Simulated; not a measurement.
# Geometry relaxation, with input and output: H₂

- system: H₂
- method: RKS PBE0-D4/def2-TZVP

Figures and captions count atoms from 1; the log counts them from 0 in places.

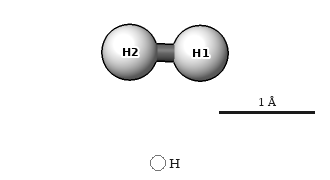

Figure 1. The input geometry (ball-and-stick view, seen on its broad side; atoms are numbered from 1 in the order of the input).

Input file
```yaml
crystal:
  periodic: [false, false, false]
  atoms:
    - {symbol: H, position_ang: [0.683147, -2.025044, -2.093092]}
    - {symbol: H, position_ang: [0.837882, -1.856972, -1.381078]}
basis:
  gaussian: {orbitals: def2-TZVP}
hamiltonian: {xc: pbe0, dispersion: d4}
relax: {f_tol: 0.005, max_steps: 200}
```

Command:
```bash
dft run in.yaml --threads 4 --pin off --events-out ev --progress --plain --max-ram 9574MiB
```

Log
```
Functional definition: PBE0
  name "PBE0"
  cite "Adamo & Barone, J. Chem. Phys. 110, 6158 (1999) doi:10.1063/1.478522"
  cite "Perdew, Burke & Ernzerhof, Phys. Rev. Lett. 77, 3865 (1996) doi:10.1103/PhysRevLett.77.3865"
  parent pbe
  parameter a = 0.25
  parameter kappa = 0.804
  parameter beta = 0.06672455060314922
  exchange = (1 - a)*pbe_x(kappa = kappa, mu = beta*pi^2/3) + a*exact_x
  correlation = pbe_c(beta = beta)
88 factors; their error is unknown
mean field evaluation 1: about -31.7047 eV, gradient 5.0e0 eV
mean field evaluation 2: about -31.7888 eV, gradient 7.3e-1 eV
mean field evaluation 4: about -31.7886 eV, gradient 6.0e-2 eV
mean field evaluation 8: about -31.7886 eV, gradient 1.7e-5 eV
mean field -31.78860321 eV, -1.1682096209 hartree, gradient 1.7e-5 eV, S^2 0.000000; 0 other end points of the search recorded, 0 dependent functions left out
the calculation of the forces begins
reference -31.78861908 eV, -1.1682102042 hartree; 1, 1 occupied and 11, 11 virtual orbitals, 88 factors
relax step   1: F+E_penalty+E_count = -31.79021031 eV  Δ(F+E_penalty+E_count) = +0.000e0 eV  max|allowed force component| = 5.644e-2 eV/Å  Δτ_max = 0.0000 Å  (15 SCF iters, accepted)
these checks for a lower state are left out or cut short: starts, cluster_reference, orbital_swaps, neighbouring_geometries, increment
88 factors; their error is unknown
mean field evaluation 16: about -31.7887 eV, gradient 6.9e-6 eV
mean field -31.78865272 eV, -1.1682114403 hartree, gradient 6.9e-6 eV, S^2 0.000000; 0 other end points of the search recorded, 0 dependent functions left out
the calculation of the forces begins
reference -31.78866858 eV, -1.1682120233 hartree; 1, 1 occupied and 11, 11 virtual orbitals, 88 factors
relax step   2: F+E_penalty+E_count = -31.79025927 eV  Δ(F+E_penalty+E_count) = -4.896e-5 eV  max|allowed force component| = 1.307e-3 eV/Å  Δτ_max = 0.0008 Å  (14 SCF iters, accepted)
88 factors; their error is unknown
mean field -31.78865272 eV, -1.1682114403 hartree, gradient 7.0e-6 eV, S^2 0.000000; 1 other end points of the search recorded, 0 dependent functions left out
the calculation of the forces begins
reference -31.78866858 eV, -1.1682120233 hartree; 1, 1 occupied and 11, 11 virtual orbitals, 88 factors
Total energy: -31.79027513 eV, -1.1682710630 hartree
Atom 0 at     0.683314    -2.024863    -2.092325 Å, force     0.000284     0.000309     0.001307 eV/Å
Atom 1 at     0.837715    -1.857153    -1.381845 Å, force    -0.000284    -0.000309    -0.001307 eV/Å
Dipole moment:     0.000000    -0.000000    -0.000000 e Å
```

Trajectory as extended XYZ (Å, eV, eV/Å), 2 frames, from step=1 to step=2
```
2
Properties=species:S:1:pos:R:3:forces:R:3 step=1 energy=-31.79021
H     0.6831   -2.0250   -2.0931    0.0123   0.0133   0.0564
H     0.8379   -1.8570   -1.3811   -0.0123  -0.0133  -0.0564
2
Properties=species:S:1:pos:R:3:forces:R:3 step=2 energy=-31.79026
H     0.6833   -2.0249   -2.0923    0.0003   0.0003   0.0013
H     0.8377   -1.8572   -1.3818   -0.0003  -0.0003  -0.0013
```

Key numbers

```json
{"quantity": "outcome", "value": "converged"}
{"quantity": "total energy", "value": "−31.7903 eV"}
{"quantity": "mean-field energy", "value": "−31.7887 eV"}
{"quantity": "dispersion energy", "value": "−0.0016 eV"}
{"quantity": "SCF solution under orbital rotations", "value": "stable"}
{"quantity": "largest force (length of the vector) at the end", "value": "0.001 eV/Å"}
{"quantity": "dipole moment", "value": "0.00 D"}
{"quantity": "hardware", "value": "4 threads of Arm Neoverse V1, 23 GiB of memory available, shared host"}
{"quantity": "peak memory", "value": "0.42 GiB"}
```

Cost: the PBE0-D4/def2-TZVP relaxation behind this (2 atoms in its input) took 0.15 s (wall time) on 4 threads of Arm Neoverse V1. The machine was shared with other jobs. The program was a development build.
